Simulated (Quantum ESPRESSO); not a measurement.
# HfS2 (P-3m1): functionals and potentials for phonons, part 2 of 5

Aim: how far do the phonons of HfS2 (P-3m1) hang on the functional and the potentials?

Quantum ESPRESSO 7.5; DFT LDA, scalar-relativistic, plane waves, PseudoDojo norm-conserving pseudopotentials.

So far. Step 2 (A first look): A gap of 1.1 eV opens on this mesh, so the crystal is taken as an insulator; the start stands at -4.5 GPa. Step 4 (Ground state): The cell stands at -0.0077 GPa, close enough for phonons.

**5. Linear response at Γ**

At q = 0 one unit cell holds all displacements; symmetry groups them into irreducible representations that are solved one by one. The response to a field gives ε∞ and the Born charges, which polar modes need.

The input, ph.in:

```
phonons
 &inputph
    prefix='x',
    outdir='./tmp',
    fildyn='g.dyn',
    tr2_ph=1.0d-18,
    epsil=.true.,
 /
0.000000000000 0.000000000000 0.000000000000
```

Started as:

```console
$ OMP_NUM_THREADS=1 mpirun -n 4 ph.x -nk 4 -in ph.in > ph.out
```

Log:

```text
[banners, grids, parts of the stress and lines that vanish by symmetry left out]
[banner, memory and clock lines left out]
Program PHONON v.7.5

     ./tmp/x.save/

     IMPORTANT: XC functional enforced from input :
     Exchange-correlation= PW
                           (   1   4   0   0   0   0   0)
     Any further DFT definition will be discarded
     Please, verify this is what you really want

     G-vector sticks info

     Reading collected, re-writing distributed wavefunctions in ./tmp/

     Number and degeneracy of irreps per q-point
       N         xq(1)         xq(2)         xq(3)   N irreps
       1   0.000000000   0.000000000   0.000000000       6
        1   2   1   1   2   2

     Calculation of q =    0.0000000   0.0000000   0.0000000

     phonons

     bravais-lattice index     =            4
     lattice parameter (alat)  =       6.7076  a.u.
     unit-cell volume          =     417.8780 (a.u.)^3
     number of atoms/cell      =            3
     number of atomic types    =            2
     kinetic-energy cut-off    =      58.0000  Ry
     charge density cut-off    =     232.0000  Ry
     convergence threshold     =      1.0E-18
     beta                      =       0.7000
     number of iterations used =            4
     Exchange-correlation= PW
                           (   1   4   0   0   0   0   0)

     celldm(1)=    6.70758  celldm(2)=    0.00000  celldm(3)=    1.59890
     celldm(4)=    0.00000  celldm(5)=    0.00000  celldm(6)=    0.00000

     crystal axes: (cart. coord. in units of alat)
               a(1) = (  1.0000  0.0000  0.0000 )
               a(2) = ( -0.5000  0.8660  0.0000 )
               a(3) = (  0.0000  0.0000  1.5989 )

     reciprocal axes: (cart. coord. in units 2 pi/alat)
               b(1) = (  1.0000  0.5774 -0.0000 )
               b(2) = (  0.0000  1.1547  0.0000 )
               b(3) = (  0.0000 -0.0000  0.6254 )

     Atoms inside the unit cell:

     Cartesian axes

     site n.  atom      mass           positions (alat units)
        1  Hf    178.4900   tau(    1) = (    0.00000    0.00000    0.00000  )
        2  S      32.0600   tau(    2) = (    0.50000    0.28868    1.19277  )
        3  S      32.0600   tau(    3) = (   -0.00000    0.57735    0.40613  )

     Computing dynamical matrix for
                    q = (   0.0000000   0.0000000   0.0000000 )

     13 Sym.Ops. (with q -> -q+G )

     G cutoff =  264.3990  (  24915 G-vectors)     FFT grid: ( 36, 36, 54)
     number of k points=    43
                       cart. coord. in units 2pi/alat
        k(    1) = (   0.0000000   0.0000000   0.0000000), wk =   0.0061728
        k(    2) = (   0.0000000   0.0000000   0.1563574), wk =   0.0123457
        k(    3) = (   0.0000000   0.0000000  -0.3127149), wk =   0.0061728
        [... further k-points left out ...]

     PseudoPot. # 1 for Hf read from file:
     ./pseudo/Hf.upf
     Pseudo is Norm-conserving + core correction, Zval = 12.0
     Using radial grid of 1618 points,  8 beta functions with:
                l(1) =   0
                l(2) =   0
                l(3) =   1
                l(4) =   1
                l(5) =   2
                l(6) =   2
                l(7) =   3
                l(8) =   3

     PseudoPot. # 2 for S  read from file:
     ./pseudo/S.upf
     Pseudo is Norm-conserving + core correction, Zval =  6.0
     Using radial grid of 1132 points,  6 beta functions with:
                l(1) =   0
                l(2) =   0
                l(3) =   1
                l(4) =   1
                l(5) =   2
                l(6) =   2

     Mode symmetry, D_3d (-3m)  point group:

     Electric field:
     Dielectric constant
     Born effective charges as d Force / d E

     Atomic displacements:
     There are    6 irreducible representations

     Representation     1      1 modes -  To be done

     Representation     2      2 modes -  To be done

     Representation     3      1 modes -  To be done

     Representation     4      1 modes -  To be done

     Representation     5      2 modes -  To be done

     Representation     6      2 modes -  To be done

     Alpha used in Ewald sum =   2.2000

     Electric Fields Calculation

      iter #   1   av.it.:  10.0
      thresh= 1.000E-02 alpha_mix =  0.700 |ddv_scf|^2 =  6.509E-06

      iter #   2   av.it.:  15.7
      thresh= 2.551E-04 alpha_mix =  0.700 |ddv_scf|^2 =  1.371E-05

      iter #   3   av.it.:  12.9
      thresh= 3.703E-04 alpha_mix =  0.700 |ddv_scf|^2 =  1.885E-08

      iter #   4   av.it.:  16.7
      thresh= 1.373E-05 alpha_mix =  0.700 |ddv_scf|^2 =  3.765E-10

      iter #   5   av.it.:  16.5
      thresh= 1.940E-06 alpha_mix =  0.700 |ddv_scf|^2 =  1.209E-11

      iter #   6   av.it.:  16.7
      thresh= 3.478E-07 alpha_mix =  0.700 |ddv_scf|^2 =  5.185E-13

      iter #   7   av.it.:  15.5
      thresh= 7.201E-08 alpha_mix =  0.700 |ddv_scf|^2 =  2.803E-14

      iter #   8   av.it.:  15.9
      thresh= 1.674E-08 alpha_mix =  0.700 |ddv_scf|^2 =  2.475E-16

      iter #   9   av.it.:  17.1
      thresh= 1.573E-09 alpha_mix =  0.700 |ddv_scf|^2 =  1.478E-17

      iter #  10   av.it.:  17.0
      thresh= 3.845E-10 alpha_mix =  0.700 |ddv_scf|^2 =  8.740E-19

     End of electric fields calculation

          Dielectric constant in cartesian axis

          (      12.752917199       0.000000000       0.000000000 )
          (       0.000000000      12.752917199       0.000000000 )
          (       0.000000000      -0.000000000       6.742797200 )

          Effective charges (d Force / dE) in cartesian axis without acoustic sum rule applied (asr)

           atom    1  Hf    Mean Z*:        5.41177
      Ex  (        7.04200       -0.00000        0.00000 )
      Ey  (       -0.00000        7.04200       -0.00000 )
      Ez  (        0.00000        0.00000        2.15132 )
           atom    2  S     Mean Z*:       -2.74071
      Ex  (       -3.57069       -0.00000        0.00000 )
      Ey  (        0.00000       -3.57069       -0.00000 )
      Ez  (        0.00000        0.00000       -1.08074 )
           atom    3  S     Mean Z*:       -2.74071
      Ex  (       -3.57069       -0.00000        0.00000 )
      Ey  (        0.00000       -3.57069       -0.00000 )
      Ez  (        0.00000        0.00000       -1.08074 )

          Effective charges Sum: Mean:       -0.06964
             -0.09938       -0.00000        0.00000
             -0.00000       -0.09938        0.00000
              0.00000       -0.00000       -0.01017

          Effective charges (d Force / dE) in cartesian axis with asr applied:
           atom    1  Hf    Mean Z*:        5.43499
      E*x (        7.07512       -0.00000        0.00000 )
      E*y (       -0.00000        7.07512        0.00000 )
      E*z (        0.00000       -0.00000        2.15471 )
           atom    2  S     Mean Z*:       -2.71749
      E*x (       -3.53756        0.00000        0.00000 )
      E*y (        0.00000       -3.53756       -0.00000 )
      E*z (        0.00000       -0.00000       -1.07735 )
           atom    3  S     Mean Z*:       -2.71749
      E*x (       -3.53756        0.00000        0.00000 )
      E*y (        0.00000       -3.53756       -0.00000 )
      E*z (        0.00000        0.00000       -1.07735 )

     Representation #   1 mode #   1

     Self-consistent Calculation

      iter #   1   av.it.:   9.3
      thresh= 1.000E-02 alpha_mix =  0.700 |ddv_scf|^2 =  4.327E-05

      iter #   2   av.it.:  14.8
      thresh= 6.578E-04 alpha_mix =  0.700 |ddv_scf|^2 =  1.550E-04

      iter #   3   av.it.:  13.6
      thresh= 1.245E-03 alpha_mix =  0.700 |ddv_scf|^2 =  3.136E-07

      iter #   4   av.it.:  14.6
      thresh= 5.600E-05 alpha_mix =  0.700 |ddv_scf|^2 =  9.556E-10

[...]
End of self-consistent calculation

     Convergence has been achieved

     Representation #   2 modes #   2   3

     Self-consistent Calculation

[...]
End of self-consistent calculation

     Convergence has been achieved

     Representation #   3 mode #   4

     Self-consistent Calculation

[...]
End of self-consistent calculation

     Convergence has been achieved

     Representation #   4 mode #   5

     Self-consistent Calculation

[...]
End of self-consistent calculation

     Convergence has been achieved

     Representation #   5 modes #   6   7

     Self-consistent Calculation

[...]
End of self-consistent calculation

     Convergence has been achieved

     Representation #   6 modes #   8   9

     Self-consistent Calculation

[...]
iter #   2   av.it.:  16.3
      thresh= 1.187E-04 alpha_mix =  0.700 |ddv_scf|^2 =  1.428E-07

      iter #   3   av.it.:  16.5
      thresh= 3.779E-05 alpha_mix =  0.700 |ddv_scf|^2 =  1.015E-09

      iter #   4   av.it.:  16.5
      thresh= 3.186E-06 alpha_mix =  0.700 |ddv_scf|^2 =  2.894E-11

      iter #   5   av.it.:  16.5
      thresh= 5.379E-07 alpha_mix =  0.700 |ddv_scf|^2 =  1.516E-13

      iter #   6   av.it.:  16.5
      thresh= 3.893E-08 alpha_mix =  0.700 |ddv_scf|^2 =  8.791E-16

      iter #   7   av.it.:  16.2
      thresh= 2.965E-09 alpha_mix =  0.700 |ddv_scf|^2 =  2.648E-17

      iter #   8   av.it.:  16.4
      thresh= 5.146E-10 alpha_mix =  0.700 |ddv_scf|^2 =  4.197E-19

     End of self-consistent calculation

     Convergence has been achieved

     Number of q in the star =    1
     List of q in the star:
          1   0.000000000   0.000000000   0.000000000

          Dielectric constant in cartesian axis

          (      12.752917199       0.000000000       0.000000000 )
          (       0.000000000      12.752917199       0.000000000 )
          (       0.000000000      -0.000000000       6.742797200 )

          Effective charges (d Force / dE) in cartesian axis without acoustic sum rule applied (asr)

           atom    1  Hf    Mean Z*:        5.41177
      Ex  (        7.04200       -0.00000        0.00000 )
      Ey  (       -0.00000        7.04200       -0.00000 )
      Ez  (        0.00000        0.00000        2.15132 )
           atom    2  S     Mean Z*:       -2.74071
      Ex  (       -3.57069       -0.00000        0.00000 )
      Ey  (        0.00000       -3.57069       -0.00000 )
      Ez  (        0.00000        0.00000       -1.08074 )
           atom    3  S     Mean Z*:       -2.74071
      Ex  (       -3.57069       -0.00000        0.00000 )
      Ey  (        0.00000       -3.57069       -0.00000 )
      Ez  (        0.00000        0.00000       -1.08074 )

          Effective charges Sum: Mean:       -0.06964
             -0.09938       -0.00000        0.00000
             -0.00000       -0.09938        0.00000
              0.00000       -0.00000       -0.01017

          Effective charges (d Force / dE) in cartesian axis with asr applied:
           atom    1  Hf    Mean Z*:        5.43499
      E*x (        7.07512       -0.00000        0.00000 )
      E*y (       -0.00000        7.07512        0.00000 )
      E*z (        0.00000       -0.00000        2.15471 )
           atom    2  S     Mean Z*:       -2.71749
      E*x (       -3.53756        0.00000        0.00000 )
      E*y (        0.00000       -3.53756       -0.00000 )
      E*z (        0.00000       -0.00000       -1.07735 )
           atom    3  S     Mean Z*:       -2.71749
      E*x (       -3.53756        0.00000        0.00000 )
      E*y (        0.00000       -3.53756       -0.00000 )
      E*z (        0.00000        0.00000       -1.07735 )

     Diagonalizing the dynamical matrix

     q = (    0.000000000   0.000000000   0.000000000 )

 **************************************************************************
     freq (    1) =       0.014086 [THz] =       0.469852 [cm-1]
     freq (    2) =       0.019653 [THz] =       0.655562 [cm-1]
     freq (    3) =       0.019653 [THz] =       0.655562 [cm-1]
     freq (    4) =       4.637089 [THz] =     154.676652 [cm-1]
     freq (    5) =       4.637089 [THz] =     154.676652 [cm-1]
     freq (    6) =       7.945655 [THz] =     265.038531 [cm-1]
     freq (    7) =       7.945655 [THz] =     265.038531 [cm-1]
     freq (    8) =       9.252201 [THz] =     308.620201 [cm-1]
     freq (    9) =      10.036732 [THz] =     334.789328 [cm-1]
 **************************************************************************

     Mode symmetry, D_3d (-3m)  point group:

     freq (   1-   1) =          0.5  [cm-1]   --> A_2u L_2'       I
     freq (   2-   3) =          0.7  [cm-1]   --> E_u  L_3'       I
     freq (   4-   5) =        154.7  [cm-1]   --> E_u  L_3'       I
     freq (   6-   7) =        265.0  [cm-1]   --> E_g  L_3        R
     freq (   8-   8) =        308.6  [cm-1]   --> A_2u L_2'       I
     freq (   9-   9) =        334.8  [cm-1]   --> A_1g L_1        R
```

Elapsed: 5.3 min, on 4 MPI ranks of Intel Xeon at 2.70GHz, shared host.

Numbers from this step:

```
miss of the charge sum rule                                       : 0.09938 e
largest acoustic frequency at the zone centre before the sum rule : 0.66 cm⁻¹
highest optical zone-centre mode (no LO-TO term)                  : 334.8 cm⁻¹
lowest optical zone-centre mode                                   : 154.7 cm⁻¹
mean high-frequency dielectric constant                           : 10.75
largest Born charge in size (third of the trace)                  : 5.412 e
```

Born charge (rows field, columns displacement), before the sum rule (e), principal values of the symmetric part by kind of site:

| atom | atoms with these values | low | middle | high | mean |
| --- | --- | --- | --- | --- | --- |
| Hf1 | 1 | 2.15 | 7.04 | 7.04 | 5.41 |
| S2 | 2 | -3.57 | -3.57 | -1.08 | -2.74 |

In full for S2:

```
-3.57  0.00  0.00
 0.00 -3.57  0.00
 0.00  0.00 -1.08
```

High-frequency dielectric tensor:

```
12.75  0.00  0.00
 0.00 12.75  0.00
 0.00  0.00  6.74
```

The acoustic modes at Γ come out as far as 0.7 cm⁻¹ from zero, where they should vanish, a small numerical error; the Born charges miss their sum rule by 0.099 e, too much: mesh or cutoff is short for the field response.

**6. Modes with the sum rule**

A rigid shift of the crystal must cost nothing, but grids and finite bases break this; the acoustic sum rule is imposed before the matrix is diagonalised again. With Born charges the intensities follow, and the static dielectric tensor.

The input, dynmat.in:

```
 &input
    fildyn='g.dyn',
    asr='crystal',
    fileig='dynmat.eig',
    lperm=.true.,
 /
```

Started as:

```console
$ dynmat.x -in dynmat.in > dynmat.out
```

Log:

```text
[banner, memory and clock lines left out]
Program DYNMAT v.7.5

     Reading Dynamical Matrix from file g.dyn
     ...Force constants read
     ...epsilon and Z* read
     Acoustic Sum Rule: || Z*(ASR) - Z*(orig)|| =    8.135532E-02
     Acoustic Sum Rule: ||dyn(ASR) - dyn(orig)||=    7.783719E-06
     A direction for q was not specified:TO-LO splitting will be absent

     Polarizability (A^3 units)
     multiply by 0.235303 for Clausius-Mossotti correction
        57.914681    0.000000    0.000000
         0.000000   57.914681   -0.000000
         0.000000    0.000000   28.298699

     IR activities are in (D/A)^2/amu units

# mode   [cm-1]    [THz]      IR
    1      0.00    0.0000    0.0000
    2      0.00    0.0000    0.0000
    3      0.00    0.0000    0.0000
    4    154.68    4.6372   24.4815
    5    154.68    4.6372   24.4815
    6    265.04    7.9457    0.0000
    7    265.04    7.9457    0.0000
    8    308.62    9.2522    2.2706
    9    334.79   10.0367    0.0000

Electronic dielectric permittivity tensor (relative, adimensional)
        12.752917    0.000000    0.000000
         0.000000   12.752917   -0.000000
         0.000000    0.000000    6.742797

 ... with zone-center polar mode contributions
        47.996255    0.000000    0.000000
         0.000000   47.996255   -0.000000
         0.000000   -0.000000    7.563900

[end of the log left out, with the tail of the file of modes that dynmat.x writes under the same name]
```

Elapsed: 0.68 s, on 1 thread.

Numbers from this step:

- mean static dielectric constant: 34.52

Unit eigenvectors of the mass-weighted matrix after the sum rule; no LO-TO term. The modes at Γ (shares of kinetic energy by element, %):

| mode | frequency (cm⁻¹) | symmetry | Hf % | S % |
| --- | --- | --- | --- | --- |
| 1 | 0.0 | acoustic | 74 | 26 |
| 2 | 0.0 | acoustic | 74 | 26 |
| 3 | 0.0 | acoustic | 74 | 26 |
| 4 | 154.7 | Eu | 26 | 74 |
| 5 | 154.7 | Eu | 26 | 74 |
| 6 | 265.0 | Eg | 0 | 100 |
| 7 | 265.0 | Eg | 0 | 100 |
| 8 | 308.6 | A2u | 26 | 74 |
| 9 | 334.8 | A1g | 0 | 100 |

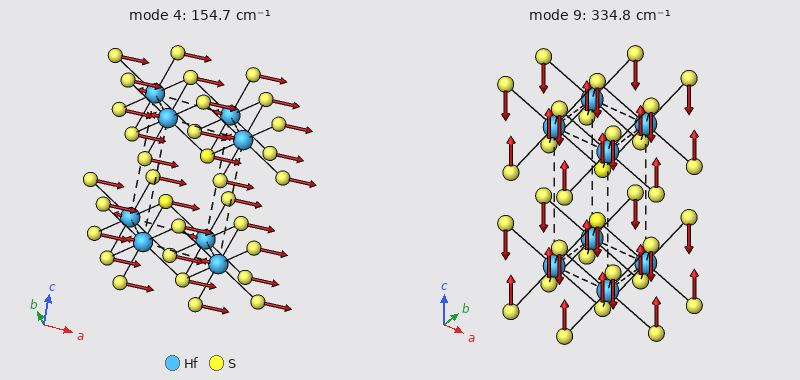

Displacement patterns of modes 4 and 9 at Γ; arrows are exaggerated. Some periodic images of atoms are drawn too.

Degenerate modes summed, no LO-TO term. Infrared lines, with heights relative to the strongest:

| position (cm⁻¹) | lines merged | label | IR intensity, relative |
| --- | --- | --- | --- |
| 155 | 2 | Eu | 100 |
| 265 | 2 | Eg | 0.0 |
| 309 | 1 | A2u | 4.6 |
| 335 | 1 | A1g | 0.0 |

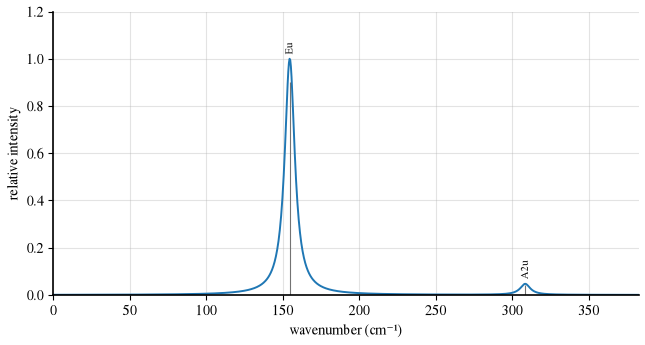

The infrared spectrum, broadened with Lorentzians of width 8 cm⁻¹; bars mark the lines.

Static dielectric tensor (ions relaxed, fixed cell):

```
48.00  0.00  0.00
 0.00 48.00  0.00
 0.00  0.00  7.56
```

The rule moves no optical mode by more than 0.1 cm⁻¹.

**7. Modes along a direction of q (1 0 0)**

A longitudinal polar mode sets up a macroscopic field that stiffens it; the term hangs on the direction from which q goes to zero.

The input, dynmat.in:

```
 &input
    fildyn='g.dyn',
    asr='crystal',
    fileig='dynmat.eig',
    q(1)=1.0,
    q(2)=0.0,
    q(3)=0.0,
 /
```

Started as:

```console
$ dynmat.x -in dynmat.in > dynmat.out
```

Log:

```text
[banner, memory and clock lines left out]
Program DYNMAT v.7.5

     Reading Dynamical Matrix from file g.dyn
     ...Force constants read
     ...epsilon and Z* read
     Acoustic Sum Rule: || Z*(ASR) - Z*(orig)|| =    8.135532E-02
     Acoustic Sum Rule: ||dyn(ASR) - dyn(orig)||=    7.783719E-06

     Polarizability (A^3 units)
     multiply by 0.235303 for Clausius-Mossotti correction
        57.914681    0.000000    0.000000
         0.000000   57.914681   -0.000000
         0.000000    0.000000   28.298699

     IR activities are in (D/A)^2/amu units

# mode   [cm-1]    [THz]      IR
    1     -0.00   -0.0000    0.0000
    2      0.00    0.0000    0.0000
    3      0.00    0.0000    0.0000
    4    154.68    4.6372   24.4815
    5    265.04    7.9457    0.0000
    6    265.04    7.9457    0.0000
    7    300.07    8.9960   24.4815
    8    308.62    9.2522    2.2706
    9    334.79   10.0367    0.0000

[end of the log left out, with the tail of the file of modes that dynmat.x writes under the same name]
```

Wall time 0.7 s (1 thread).

Numbers from this step:

- highest mode moved by the LO-TO term: 300.1 cm⁻¹

Zone-centre frequencies as printed; negative means imaginary. Modes:

| mode | frequency (cm⁻¹) |
| --- | --- |
| 1 | 0 |
| 2 | 0 |
| 3 | 0 |
| 4 | 154.7 |
| 5 | 265 |
| 6 | 265 |
| 7 | 300.1 |
| 8 | 308.6 |
| 9 | 334.8 |

The field moves one mode, from 155 to 300 cm⁻¹; the others stay.

**8. Modes along a direction of q (0 0 1)**

The input, dynmat.in:

```
 &input
    fildyn='g.dyn',
    asr='crystal',
    fileig='dynmat.eig',
    q(1)=0.0,
    q(2)=0.0,
    q(3)=1.0,
 /
```

Started as:

```console
$ dynmat.x -in dynmat.in > dynmat.out
```

Log:

```text
[banners, grids, parts of the stress and lines that vanish by symmetry left out]
[banner, memory and clock lines left out]
Program DYNMAT v.7.5

     Reading Dynamical Matrix from file g.dyn
     ...Force constants read
     ...epsilon and Z* read
     Acoustic Sum Rule: || Z*(ASR) - Z*(orig)|| =    8.135532E-02
     Acoustic Sum Rule: ||dyn(ASR) - dyn(orig)||=    7.783719E-06

     Polarizability (A^3 units)
     multiply by 0.235303 for Clausius-Mossotti correction
        57.914681    0.000000    0.000000
         0.000000   57.914681   -0.000000
         0.000000    0.000000   28.298699

     IR activities are in (D/A)^2/amu units

# mode   [cm-1]    [THz]      IR
    1     -0.00   -0.0000    0.0000
    2      0.00    0.0000    0.0000
[...]
8    326.87    9.7994    2.2706
    9    334.79   10.0367    0.0000

[end of the log left out, with the tail of the file of modes that dynmat.x writes under the same name]
```

The job ended after 0.72 s (1 thread).

This step gave:

* highest mode moved by the LO-TO term: 326.9 cm⁻¹

Zone-centre frequencies as printed; negative means imaginary. Modes:

| mode | frequency (cm⁻¹) |
| --- | --- |
| 1 | 0 |
| 2 | 0 |
| 3 | 0 |
| 4 | 154.7 |
| 5 | 154.7 |
| 6 | 265 |
| 7 | 265 |
| 8 | 326.9 |
| 9 | 334.8 |

The field moves one mode, from 309 to 327 cm⁻¹; the others stay.

[end of part 2 of 5]

[Host names and launcher messages were left out of these logs when they were recorded.]

[Logs are printed without paths, hosts, clocks, repeated set-up lines and the standing remarks that a program may print on its own settings, such as how far it seeks lower states.]

[Hosts, paths, dates, database ids (printed as entryN), source tags and the programs' standing remarks are cut or masked in the printed files.]
